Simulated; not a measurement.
Run report: Mg₃Zr, single-point calculation

Mg₃Zr (4 atoms in the cell), computed with DFT PBEsol, scalar-relativistic, plane waves, PAW, no spin polarisation.

The structure derives from a Materials Project entry. It belongs to a series of runs on one base structure; here: all atoms moved at random, cell strained at random. Figures and captions count atoms from 1; the log counts them from 0 in places.

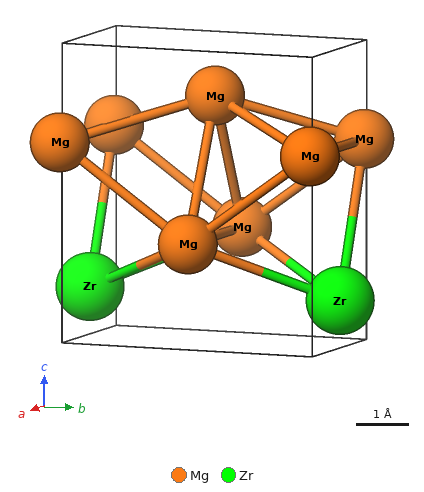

The structure as given in the input (ball-and-stick view of the cell of the calculation, seen slightly off an axis). An atom can appear more than once, as a periodic image.

Input file
```yaml
crystal:
  lattice:
    - [3.1128379312, -0.00024261, -0.0015163125]
    - [-0.0004089582, 5.1913158986, -0.0338924141]
    - [-0.0029212955, -0.0387363783, 5.8857677475]
  atoms:
    - { symbol: Mg, position: [0.0496302708, 0.0015884262, 0.6721622738] }
    - { symbol: Mg, position: [-0.0111124851, 0.500463617, 0.3514902117] }
    - { symbol: Mg, position: [0.5063377437, 0.5042957931, 0.8202912995] }
    - { symbol: Zr, position: [0.4551444705, -0.0063478364, 0.156056215] }
basis:
  ecutwfc: 420
kpoints:
  mp_grid: { grid: [12, 8, 6] }
hamiltonian:
  xc: pbesol
scf:
  occupations: { method: gaussian, width: 0.1 }
output:
  forces: true
  stress: true
  eigenvalues: true
  populations: true
```

Command:
```bash
dft run input.yaml --threads 1 --pin off --max-ram 1331MiB --backend cpu --events-out ev --progress --plain --runs-dir out
```

What the program printed
```
Engine: dft, x86_64-unknown-linux-gnu
Pseudopotentials: kind: paw
Pseudopotential: Mg, paw, valence charge 10, recommended cutoff 420 eV (normal), Mg.paw
Pseudopotential: Zr, paw, valence charge 12, recommended cutoff 420 eV (normal), Zr.paw
Functional definition: PBEsol
  exchange = pbesol_x
  correlation = pbesol_c
Crystal: 4 atoms, lattice volume = 95.108 Å³
Basis set: ecut = 420 eV, 1855 PW (Γ), exchange–correlation on 48×72×80 points (8 copies of the dense FFT grid, shifted against one another)
Bands: 26, of which v1, the nominal top of the filled ones, is band 21 counted from 1 (20 counted from 0)
Symmetry: 1 space group operations
Space group: P1 (ITA 1), of the structure as read, at distance tolerance 4.6e-5 Å
k-points: 292 of 576 (time reversal used)
Non-local potential: Mg, projectors of the file, l = 0: 3, l = 1: 2, l = 2: 1
Non-local potential: Zr, projectors of the file, l = 0: 3, l = 1: 2, l = 2: 2, l = 3: 2
PAW form: soft (Blöchl's): semilocal exchange-correlation on the pseudo side does not see the compensation charge
PAW frozen core: Mg, regenerated for the run's functional, and the local potential with it (the file was generated under x = pbe(κ = 0.804, μ = 0.2195149727645171), c = pbe(β = 0.06672455060314922))
PAW frozen core: Zr, regenerated for the run's functional, and the local potential with it (the file was generated under x = pbe(κ = 0.804, μ = 0.2195149727645171), c = pbe(β = 0.06672455060314922))
PAW one-centre angular grid: Mg, 110 points (default); XC on 64 Gauss nodes
PAW one-centre angular grid: Zr, 590 points (default); XC on 64 Gauss nodes
Initial density: superposition of atomic densities (neutral atoms: chi_scale 0, normalization atom), corrected by the library's trained network
Initial wavefunctions: pseudopotential atomic-orbital guess
Functional: x = pbesol(κ = 0.804, μ = 0.12345679012345678), c = pbesol(β = 0.046)
SCF iter   1: F=—  HF=-9864.103200 eV  |F-HF|=—  |Δ(HF+E_count)|=         —  Δρ=3.39e-3  dr2=2.15e-2  ethr=1.77e-3  ⟨swp⟩=5.8  Hψ=31646  notcnv=0
preconditioner: auto → Kerker (q_TF=auto, 2.381 Å⁻¹)  [metal: Δε(μ)=0.006 eV  Ē_g=3.830 eV  σ=0.100 eV  W_gap=0.03  n_scr=20 (ndim 8)  ℏωp=12.0 eV  f_vac=0.000  D(μ)=3.54/eV (n_scr^D=34)]
SCF iter   2: F=—  HF=-9864.098568 eV  |F-HF|=—  |Δ(HF+E_count)|=   4.63e-3  Δρ=1.54e-3  dr2=4.40e-3  ethr=5.11e-5  ⟨swp⟩=1.2  Hψ=10221  notcnv=0
SCF iter   3: F=—  HF=-9864.097769 eV  |F-HF|=—  |Δ(HF+E_count)|=   8.00e-4  Δρ=4.26e-4  dr2=4.94e-4  ethr=1.05e-5  ⟨swp⟩=2.2  Hψ=10115  notcnv=0
SCF iter   4: F=—  HF=-9864.097670 eV  |F-HF|=—  |Δ(HF+E_count)|=   9.89e-5  Δρ=9.04e-5  dr2=1.61e-5  ethr=1.18e-6  ⟨swp⟩=2.0  Hψ=8889  notcnv=0
SCF iter   5: F=—  HF=-9864.097693 eV  |F-HF|=—  |Δ(HF+E_count)|=   2.30e-5  Δρ=3.41e-5  dr2=1.92e-6  ethr=3.84e-8  ⟨swp⟩=2.0  Hψ=12985  notcnv=0
SCF iter   6: F=—  HF=-9864.097692 eV  |F-HF|=—  |Δ(HF+E_count)|=   5.37e-7  Δρ=8.64e-6  dr2=1.33e-7  ethr=4.58e-9  ⟨swp⟩=2.0  Hψ=9934  notcnv=0
SCF iter   7: F=-9864.097692 eV  HF=-9864.097692 eV  |F-HF|=1.55e-9  |Δ(HF+E_count)|=   2.54e-8  Δρ=1.83e-6  dr2=3.69e-9  ethr=2.38e-10  ⟨swp⟩=4.8  Hψ=25036  notcnv=0
SCF 1 converged in 7 iterations: F = -9864.097692 eV  dr2 = 3.69e-9
  greatest PAW one-centre occupation: 1.000 electrons in one spin orbital (limit 2), on the Mg atom at site 1 (counted from 0), in its partial waves of l = 0
```

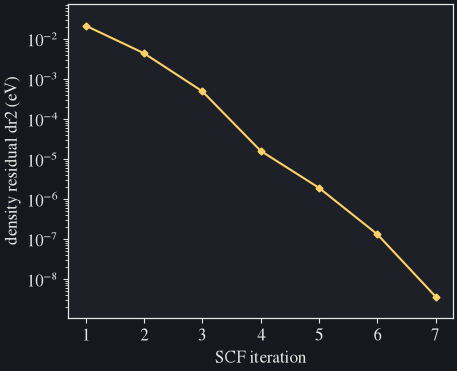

Convergence of the self-consistent field: density residual dr2 against the SCF iteration. The residual falls at every step.

```
SCF converged after 7 iterations
Free energy (F): -9864.097692 eV
Harris-Foulkes:  -9864.097692 eV  (|F-HF|=1.55e-9)
Internal energy: -9864.079369 eV  (E = F + TS)
E sigma→0 (E₀):  -9864.088531 eV
Entropy (-TS):   -0.018323 eV (-4.581 meV/atom)
Fermi energy:    7.199661 eV
--- Per-component energies (eV) ---
  E_band       = -1190.473975
  E_kinetic    = 554.149897
  E_local      = -5562.885792  (includes V_loc(G=0)·N_el)
  E_nonlocal   = 371.796020
  E_hartree    = 1952.817216
  E_xc         = -242.916845
  E_vxc        = -297.207452  (∫ρ·V_xc dr)
  E_paw        = -3743.852148  (= ΣΔE_a)
  E_vpaw       = -161.962564  (= ΣTr[D̂ρ^β])
  E_aug_tail   = 0.000016  (compensation charges beyond the density's cutoff)
  E_ewald      = -3193.530041
  E_core_change = 0.342307  (= ΣΔE_core)
  E_smearing   = -0.018323  (= −TS)
  E_closure    = -0.000000  (closes the sum)
  Σ components = -9864.097692   (vs F -9864.097692, Δ=0.00e0)
--- Forces (eV/Å), atoms counted from 1 ---
  atom   1  Mg    -0.36643014    -0.00015857    -0.35769092
  atom   2  Mg    -0.12909982    -0.05174076    -0.42621227
  atom   3  Mg     0.13553219    -0.09302112     0.57020066
  atom   4  Zr     0.35999237     0.14492149     0.21370296
  max |Σ_I F_I| component: 5.40e-6 eV/Å
--- Stress (GPa, compression-positive) ---
       -4.164295      -0.031420      -0.344121
       -0.031420      -3.897768       0.263176
       -0.344121       0.263176      -2.356248
  P = ⅓ Tr σ = -3.4728 GPa (-34.728 kbar)
--- Band table (eV; the first three rows and the last of 292) ---
  k-point 0: bands = ["-68.3714", "-67.9401", "-67.9381", "-41.7920", "-35.3186", "-35.3141", "-35.2973", "-34.8999", "-34.8962", "-34.8804", "-34.8752", "-34.8600", "-34.8510", "-19.9271", "-19.8511", "-19.3822", "0.7737", "4.4786", "5.3710", "5.6209", "6.2234", "6.8924", "7.2753", "10.2423", "10.2459", "10.6206"]
  k-point 1: bands = ["-68.3714", "-67.9401", "-67.9381", "-41.7920", "-35.3186", "-35.3141", "-35.2973", "-34.9000", "-34.8962", "-34.8804", "-34.8752", "-34.8600", "-34.8510", "-19.9271", "-19.8514", "-19.3822", "0.9021", "3.7953", "5.4779", "6.0319", "6.0932", "7.1860", "7.5179", "9.8966", "10.2443", "10.2475"]
  k-point 2: bands = ["-68.3714", "-67.9401", "-67.9381", "-41.7920", "-35.3185", "-35.3141", "-35.2973", "-34.9001", "-34.8962", "-34.8804", "-34.8752", "-34.8600", "-34.8509", "-19.9270", "-19.8519", "-19.3822", "1.2729", "2.8427", "5.6995", "5.8125", "6.4913", "7.6415", "7.7445", "9.7894", "10.0525", "10.2225"]
  k-point 291: bands = ["-68.3700", "-67.9386", "-67.9368", "-41.7284", "-35.3371", "-35.3159", "-35.2950", "-34.9028", "-34.9013", "-34.8973", "-34.8909", "-34.8601", "-34.8475", "-20.0191", "-19.8561", "-19.7772", "5.2738", "5.3527", "6.0403", "6.3469", "6.7075", "7.2231", "7.5350", "8.1560", "8.5920", "9.7103"]
--- Löwdin populations: 4 sites ---
  site symbol       q [e]
     0     Mg      9.2163
     1     Mg      9.2292
     2     Mg      9.2989
     3     Zr     12.8368
  spilling = 0.033781 (of n_electrons = 42.000000)
```

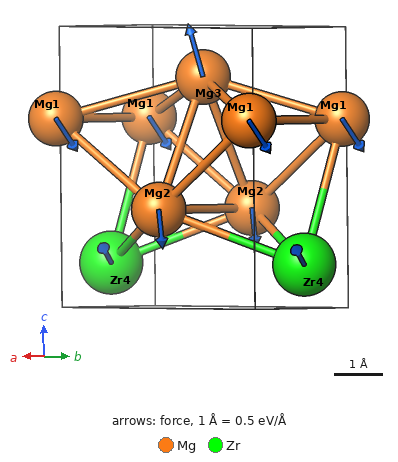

Forces on the atoms as blue arrows (ball-and-stick view of the cell of the calculation, seen at an oblique angle; atoms are numbered from 1 in the order of the input). The largest act on Mg3 (0.59 eV/Å); Mg1 (0.51 eV/Å); Mg2 (0.45 eV/Å); Zr4 (0.44 eV/Å). The geometry is not a stationary point of this energy.

Results in brief

- outcome: converged
- space group (tolerance 0.01 Å): P1 (1)
- electrons treated: 42
- free energy: −9864.0977 eV
- Fermi energy: 7.200 eV
- gap on the k-point mesh: none (metallic)
- pressure: −3.47 GPa
- largest force (length of the vector): 0.593 eV/Å
- hardware: 1 thread of Intel Xeon (Granite Rapids), 144 GiB of memory available, shared host
- wall time: 30 s
- peak memory: 0.78 GiB
